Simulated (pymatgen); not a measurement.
# Replacing Te by S in TmTe₃: what the powder lines tell

TmTe₃, orthorhombic, space group Cmcm (No. 63), with a = 4.272 Å, b = 25.190 Å and c = 4.280 Å. Kinematic patterns for neutrons of 1.594 Å, with 40 % of the Te atoms replaced at random by S. Each pattern is scaled to its strongest line.

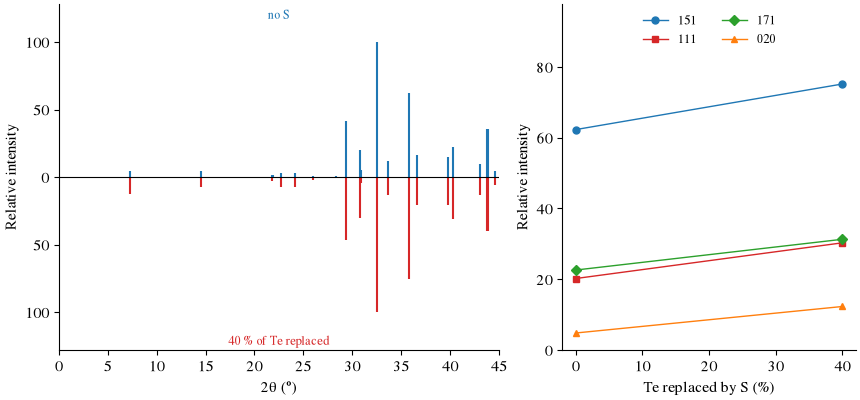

(151) at 35.81° changes most, from 62 % of the strongest line to 75 %. The cell was kept fixed, so the lines stay where they are; in a real solid solution the lattice constants would change too and shift them.

Values given without a source come from calculations.

Run times and hardware (pymatgen, neutron powder pattern, TmTe3): 2 runs, 1.5 to 1.6 s each, on 1 thread of Arm Neoverse V2, shared host.
